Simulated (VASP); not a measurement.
# InBi: electron bands

InBi in the tetragonal space group P4/nmm, with a = 5.005 Å and c = 4.771 Å. The bands below were calculated in VASP with the PBEsol functional (6 × 6 × 6 k-points). Zero is the Fermi level.

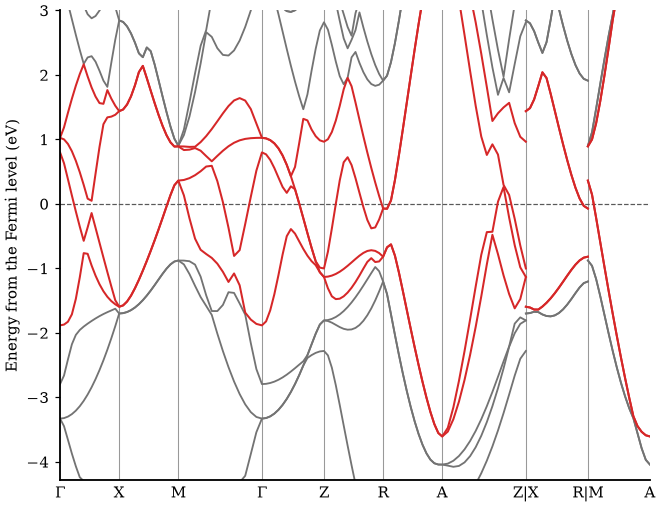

There is no gap: four bands pass through the Fermi level on the path. The lowest of them runs from −3.61 eV at A to 0.36 eV at M. Another, higher up, runs from −3.61 eV at A to 0.80 eV at Γ. The run leaves out spin–orbit coupling, which for Bi and In splits and shifts bands noticeably.

Cost of the run (VASP, SCF and bands, PBEsol, InBi, 4 atoms, k-mesh 6×6×6, cutoff 400 eV): 91 s of wall time on 4 MPI ranks of AMD EPYC 7R43 (Zen 3), shared host.
